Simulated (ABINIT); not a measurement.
# NaHO (P4/nmm): G0W0 with ABINIT, start to end

How does a plane-wave GW calculation on NaHO (P4/nmm) run from the first input to the gap?

Program: ABINIT 10.8.3. Level of theory: LDA and many-body steps on it, plane waves. Results are calculated unless marked as measured.

### 1. Starting point

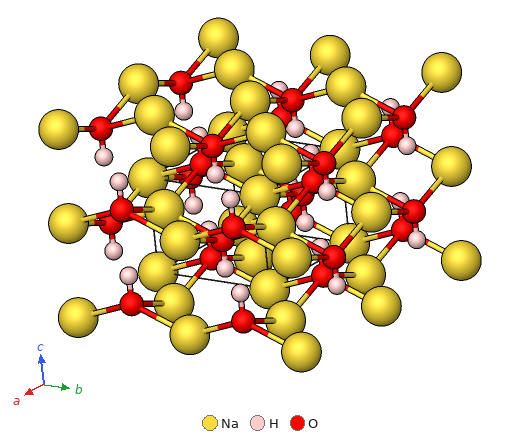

Start, viewed slightly off an axis; sodium yellow, hydrogen pink, oxygen red. 2×2×2 cells are drawn. Some periodic images of atoms are drawn too.

The cell and positions are those that the Materials Project relaxed with its own functionals (PBE, PBE+U or r2SCAN), kept fixed.

### 2. Ground state

This step: ABINIT 10.8.3; DFT, LDA, plane waves, norm-conserving pseudopotentials.

The ground-state density comes first.

run.abi

```
acell 3*1.0 Angstrom
rprim 
  4.410346716200 0.000000000000 0.000000000000
  0.000000000000 4.410346716200 0.000000000000
  0.000000000000 0.000000000000 3.215392708200
ntypat 3
znucl 11 1 8
natom 6
typat 1 1 2 2 3 3
xred 
  0.000000000000 0.000000000000 0.000000000000
  0.500000000000 0.500000000000 0.000000000000
  0.000000000000 0.500000000000 0.535675870000
  0.500000000000 0.000000000000 0.464324130000
  0.000000000000 0.500000000000 0.235235840000
  0.500000000000 0.000000000000 0.764764160000
pp_dirpath "pseudos"
pseudos "Na.upf, H.upf, O.upf"
ecut 38
ngkpt 6 6 6
nshiftk 1
shiftk 0 0 0
kptopt 1
chksymbreak 0
nband 23
occopt 1
tolvrs 1e-10
nstep 60
prtwf 0
optforces 0
optstress 0
indata_prefix "in"
outdata_prefix "out"
tmpdata_prefix "tmp"
```

Launch:

```sh
> OMP_NUM_THREADS=1 mpirun -n 4 abinit run.abi > log
```

Numbers of over 12 decimals in the logs are rounded to 6 here.

Log:

```text
.Version 10.8.3 of ABINIT. v10.8.2 released Aug 2026.

 Symmetries : space group P4/n m m (#129); Bravais tP (primitive tetrag.)
================================================================================
 Values of the parameters that define the memory need of the present run
     intxc =       0    ionmov =       0      iscf =       7    lmnmax =       5
     lnmax =       5     mgfft =      48  mpssoang =       3    mqgrid =    3001
     natom =       6  nloc_mem =       1    nspden =       1   nspinor =       1
    nsppol =       1      nsym =      16    n1xccc =    2501    ntypat =       3
    occopt =       1   xclevel =       1
-    mband =          23        mffmem =           1         mkmem =          10
       mpw =        4757          nfft =       82944          nkpt =          40
================================================================================
  Rough estimation (10% accuracy) of disk space for files :
================================================================================

--------------------------------------------------------------------------------
------------- Echo of variables that govern the present computation ------------
--------------------------------------------------------------------------------
 -outvars: echo values of preprocessed input variables --------
            acell      1.8897261259E+00  1.8897261259E+00  1.8897261259E+00 Bohr

      chksymbreak           0
             ecut      3.80000000E+01 Hartree
-          fftalg         312

              ixc       -1012
              kpt      0.00000000E+00  0.00000000E+00  0.00000000E+00
                       1.66666667E-01  0.00000000E+00  0.00000000E+00
                       3.33333333E-01  0.00000000E+00  0.00000000E+00
                       5.00000000E-01  0.00000000E+00  0.00000000E+00
                       1.66666667E-01  1.66666667E-01  0.00000000E+00
                       3.33333333E-01  1.66666667E-01  0.00000000E+00
                       5.00000000E-01  1.66666667E-01  0.00000000E+00
                       3.33333333E-01  3.33333333E-01  0.00000000E+00
                       5.00000000E-01  3.33333333E-01  0.00000000E+00
   [... 29 further rows ...]
                       5.00000000E-01  3.33333333E-01  5.00000000E-01
                       5.00000000E-01  5.00000000E-01  5.00000000E-01
         kptrlatt        6    0    0      0    6    0      0    0    6
          kptrlen      3.64572696E+01
P           mkmem          10
            natom           6
            nband          23
            ngfft          48      48      36
             nkpt          40
            nstep          60
             nsym          16
           ntypat           3
              occ      2.000000  2.000000  2.000000  2.000000  2.000000  2.000000
                       2.000000  2.000000  2.000000  2.000000  2.000000  2.000000
                       2.000000  2.000000  2.000000  2.000000  0.000000  0.000000
                       0.000000  0.000000  0.000000  0.000000  0.000000
        optforces           0
        optstress           0
            prtwf           0
            rprim      4.4103467162E+00  0.0000000000E+00  0.0000000000E+00
[...]
spgroup         129

           tolvrs      1.00000000E-10

             xred      0.0000000000E+00  0.0000000000E+00  0.0000000000E+00
[...]
znucl       11.00000    1.00000    8.00000

================================================================================

 chkinp: Checking input parameters for consistency.

================================================================================
== DATASET  1 ==================================================================
-   mpi_nproc: 4, omp_nthreads: 1 (-1 if OMP is not activated)

--- !DatasetInfo
iteration_state: {dtset: 1, }
dimensions: {natom: 6, nkpt: 40, mband: 23, nsppol: 1, nspinor: 1, nspden: 1, mpw: 4757, }
cutoff_energies: {ecut:  38.0, pawecutdg:  -1.0, }
electrons: {nelect:   3.20000000E+01, charge:   0.00000000E+00, occopt:   1.00000000E+00, tsmear:   1.00000000E-02, }

 Real(R)+Recip(G) space primitive vectors, cartesian coordinates (Bohr,Bohr^-1):
 R(1)=  8.3343474  0.0000000  0.0000000  G(1)=  0.1199854  0.0000000  0.0000000
 R(2)=  0.0000000  8.3343474  0.0000000  G(2)=  0.0000000  0.1199854  0.0000000
 R(3)=  0.0000000  0.0000000  6.0762116  G(3)=  0.0000000  0.0000000  0.1645762
 Unit cell volume ucvol=  4.2206184E+02 bohr^3
 Angles (23,13,12)=  9.00000000E+01  9.00000000E+01  9.00000000E+01 degrees

 getcut: wavevector=  0.0000  0.0000  0.0000  ngfft=  48  48  36
         ecut(hartree)=     38.000   => boxcut(ratio)=   2.07545

--- Pseudopotential description ------------------------------------------------
- Na Generated using ONCVPSP code by D. R. Hamann
- 11.00000   9.00000  180309                  znucl, zion, pspdat
12 -1012 1 -1 1968                            pspcod,pspxc,lmax,lloc,mmax
     nproj     2     2     0
  pspatm : epsatm=    9.37365322
         --- l  ekb(1:nproj) -->
[...]
pspatm: atomic psp has been read  and splines computed

- H Generated using ONCVPSP code by D. R. Hamann
-  1.00000   1.00000  180309                  znucl, zion, pspdat
12 -1012 1 -1 1180                            pspcod,pspxc,lmax,lloc,mmax
     nproj     2     1     0
  pspatm : epsatm=    0.35439867
         --- l  ekb(1:nproj) -->
[...]
1   -0.275071
 pspatm: atomic psp has been read  and splines computed

- O Generated using ONCVPSP code by D. R. Hamann
-  8.00000   6.00000  201201                  znucl, zion, pspdat
12 -1012 2 -1 926                             pspcod,pspxc,lmax,lloc,mmax
     nproj     2     2     1
  pspatm : epsatm=    6.27558587
         --- l  ekb(1:nproj) -->
[...]
2   -1.033686
 pspatm: atomic psp has been read  and splines computed

   1.02423282E+03                                ecore*ucvol(ha*bohr**3)
--------------------------------------------------------------------------------

_setup2: Arith. and geom. avg. npw (full set) are    4722.764    4722.748

================================================================================

--- !BeginCycle
iteration_state: {dtset: 1, }
solver: {iscf: 7, nstep: 60, nline: 4, wfoptalg: 0, }
tolerances: {tolvrs: 1.00E-10, }

     iter   Etot(hartree)      deltaE(h)  residm     vres2
 ETOT  1  -125.19506321610    -1.252E+02 8.089E-02 9.773E+02
 ETOT  2  -125.12717518746     6.789E-02 3.785E-03 1.059E+03
 ETOT  3  -125.51607576536    -3.889E-01 5.244E-03 3.274E+01
 ETOT  4  -125.52469024689    -8.614E-03 1.774E-04 1.087E+00
 ETOT  5  -125.52499882090    -3.086E-04 9.002E-05 2.225E-02
 ETOT  6  -125.52500598771    -7.167E-06 2.746E-05 3.467E-03
 ETOT  7  -125.52500677368    -7.860E-07 6.237E-05 1.950E-05
 ETOT  8  -125.52500677662    -2.948E-09 1.981E-05 1.692E-06
 ETOT  9  -125.52500677710    -4.719E-10 4.312E-05 5.109E-08
 ETOT 10  -125.52500677711    -1.087E-11 1.345E-05 6.037E-10
 ETOT 11  -125.52500677711     3.695E-13 2.831E-05 4.761E-11

 At SCF step   11       vres2   =  4.76E-11 < tolvrs=  1.00E-10 =>converged.

--- !ResultsGS
iteration_state: {dtset: 1, }
comment   : Summary of ground state results
lattice_vectors:
- [  8.3343474,   0.0000000,   0.0000000, ]
- [  0.0000000,   8.3343474,   0.0000000, ]
- [  0.0000000,   0.0000000,   6.0762116, ]
lattice_lengths: [   8.33435,    8.33435,    6.07621, ]
lattice_angles: [ 90.000,  90.000,  90.000, ] # degrees, (23, 13, 12)
lattice_volume:   4.2206184E+02
convergence: {deltae:  3.695E-13, res2:  4.761E-11, residm:  2.831E-05, diffor:  0.000E+00, }
etotal    :  -1.25525007E+02
entropy   :   0.00000000E+00
fermie    :  -2.23182530E-02
cartesian_stress_tensor: null
pressure_GPa: null
xred      :
- [  0.0000E+00,   0.0000E+00,   0.0000E+00, Na]
- [  5.0000E-01,   5.0000E-01,   0.0000E+00, Na]
- [  0.0000E+00,   5.0000E-01,   5.3568E-01,  H]
- [  5.0000E-01,   0.0000E+00,   4.6432E-01,  H]
- [  0.0000E+00,   5.0000E-01,   2.3524E-01,  O]
- [  5.0000E-01,   0.0000E+00,   7.6476E-01,  O]
cartesian_forces: null
force_length_stats: {min: null, max: null, mean: null, }

 Integrated electronic density in atomic spheres:
 ------------------------------------------------
 Atom  Sphere_radius  Integrated_density
[...]
================================================================================

 ----iterations are completed or convergence reached----

 Mean square residual over all n,k,spin=   33.656E-09; max=  28.308E-06
 reduced coordinates (array xred) for    6 atoms
[...]
0.500000000000      0.500000000000      0.000000000000
       0.000000000000      0.500000000000      0.535675870000
       0.500000000000      0.000000000000      0.464324130000
       0.000000000000      0.500000000000      0.235235840000
       0.500000000000      0.000000000000      0.764764160000
 rms dE/dt=  0.0000E+00; max dE/dt=  0.0000E+00; dE/dt below (all hartree)
    1       0.000000000000      0.000000000000      0.000000000000
    2       0.000000000000      0.000000000000      0.000000000000
    3       0.000000000000      0.000000000000      0.000000000000
    4       0.000000000000      0.000000000000      0.000000000000
    5       0.000000000000      0.000000000000      0.000000000000
    6       0.000000000000      0.000000000000      0.000000000000

 cartesian coordinates (angstrom) at end:
    1      0.000000     0.000000     0.000000
    2      2.205173     2.205173     0.000000
    3      0.000000     2.205173     1.722408
    4      2.205173     0.000000     1.492984
    5      0.000000     2.205173     0.756376
    6      2.205173     0.000000     2.459017
 length scales=  1.889726125908  1.889726125908  1.889726125908 bohr
              =  1.000000000000  1.000000000000  1.000000000000 angstroms
 prteigrs : about to open file out_EIG
 Fermi (or HOMO) energy (hartree) =  -0.02232   Average Vxc (hartree)=  -0.34635
 Eigenvalues (hartree) for nkpt=  40  k points:
 kpt#   1, nband= 23, wtk=  0.00463, kpt=  0.0000  0.0000  0.0000 (reduced coord)
  -1.79506   -1.79444   -0.78697   -0.78647   -0.78647   -0.78572   -0.78240   -0.78240
  -0.63984   -0.62653   -0.14476   -0.13445   -0.06807   -0.06807   -0.02403   -0.02403
   0.09507    0.24510    0.28894    0.40403    0.40403    0.40726    0.42807
 prteigrs : prtvol=0 or 1, do not print more k-points.

--- !EnergyTerms
iteration_state     : {dtset: 1, }
comment             : Components of total free energy in Hartree
kinetic             :  7.89289712748262E+01
hartree             :  4.35666350576272E+01
xc                  : -2.23692993670218E+01
Ewald energy        : -6.96910943523359E+01
psp_core            :  2.42673635685590E+00
local_psp           : -1.23055741859498E+02
non_local_psp       : -3.53312138875610E+01
total_energy        : -1.25525006777107E+02
total_energy_eV     : -3.41570944294125E+03
band_energy         : -2.01915962606386E+01

== END DATASET(S) ==============================================================
================================================================================

 -outvars: echo values of variables after computation  --------
           etotal     -1.2552500678E+02
            nband          23
             nkpt          40
          spgroup         129
 [... the other variables as echoed above ...]

 Calculation completed.
```

It took 70 s on 4 MPI ranks of Intel Xeon Platinum 8259CL at 2.50GHz (Skylake/Cascade Lake), shared host; peak memory 0.4 GiB; 4.6 min of CPU time.

This step gave:

- total energy: -3415.7094 eV
- gap: 3.194 eV
- k of the valence top: 0.5, 0.5, 0
- k of the conduction bottom: 0, 0, 0
- least direct gap: 3.241 eV

The gap is indirect, with the least direct gap 0.05 eV higher.

(Continued in part 2 of 3.)

[Paths, hosts, dates, memory and timing lines, banners, echoed tables and standing remarks are left out of the program output.]

[Logs are printed without paths, hosts, clocks, repeated set-up lines and the standing remarks that a program may print on its own settings, such as how far it seeks lower states.]

[Runs of the session that timed out or met a known fault of the program may be left out.]

[Hosts, paths, dates, database ids (printed as entryN), source tags and the programs' standing remarks are cut or masked in the printed files.]

[G0W0 gaps are taken among the corrected bands and points alone; a level outside them can change the order at an edge.]

[Where the unnamed code stands beside ABINIT at settings called matched, ABINIT's density can come from a denser mesh and the files from another edition; pairs whose starting gaps differed by over 0.03 eV were left out, so agreement reads better than it is.]
